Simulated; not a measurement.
# Spin waves in MnS

MnS in the trigonal space group R3̄m, a = 3.660 Å and c = 8.913 Å. Magnons computed with PBEsol with a Hubbard term (U − J = 4.0 eV on Mn, a chosen value on which the result depends), from exchange couplings between the atomic moments.

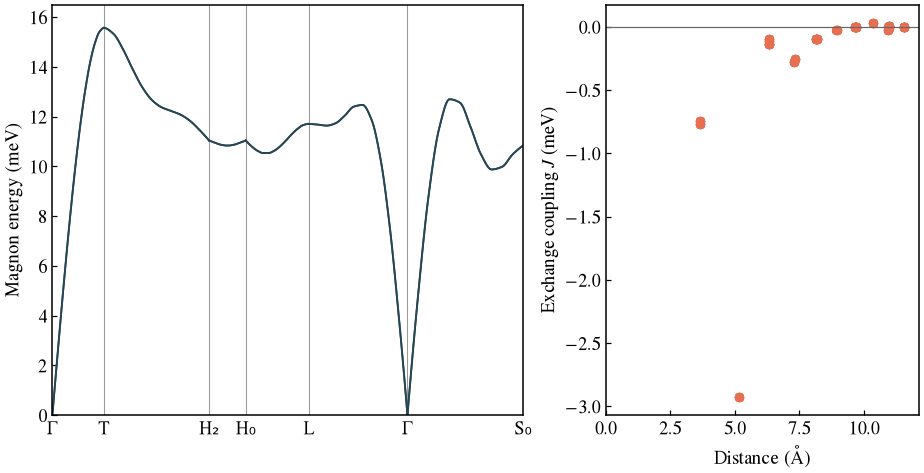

The order computed is antiferromagnetic, with moments of 4.38 μB on Mn. Of the magnetic orders that were compared for this material it has the lowest energy; the real crystal may still order differently. Two branches, one for each magnetic atom of the cell and coinciding, reach up to 15.6 meV, at T. From Γ towards T the energy starts out roughly in proportion to the wavevector, as it should in an antiferromagnet. The right-hand panel shows the strongest couplings. The largest, −2.9 meV between Mn atoms 5.17 Å apart, favours antiparallel moments. Energies are minus the sum of J e·e′ over all pairs, each counted twice, with unit vectors e. The energy of a magnon is set by couplings divided by the moment that turns. Here that is 4.9 μB an atom, more than the 4.4 μB inside the region counted as the atom: part of the spin density lies outside it. The path runs in the Brillouin zone of the magnetic cell, which is smaller than that of the crystal. Spin–orbit coupling, which would open a small gap at Γ, is left out.

The structure is taken as given: this run doesn't tell whether it is the form that the compound takes at room conditions.

Run time: 7.5 min on 4 threads of Intel Xeon 6975P-C (Granite Rapids), shared host (SCF, exchange couplings and bands, from a saved state, PBEsol+U, spin-polarised, MnS, 4 atoms, k-mesh 10×10×10, cutoff 420 eV). The earlier runs whose files it reads are not counted.
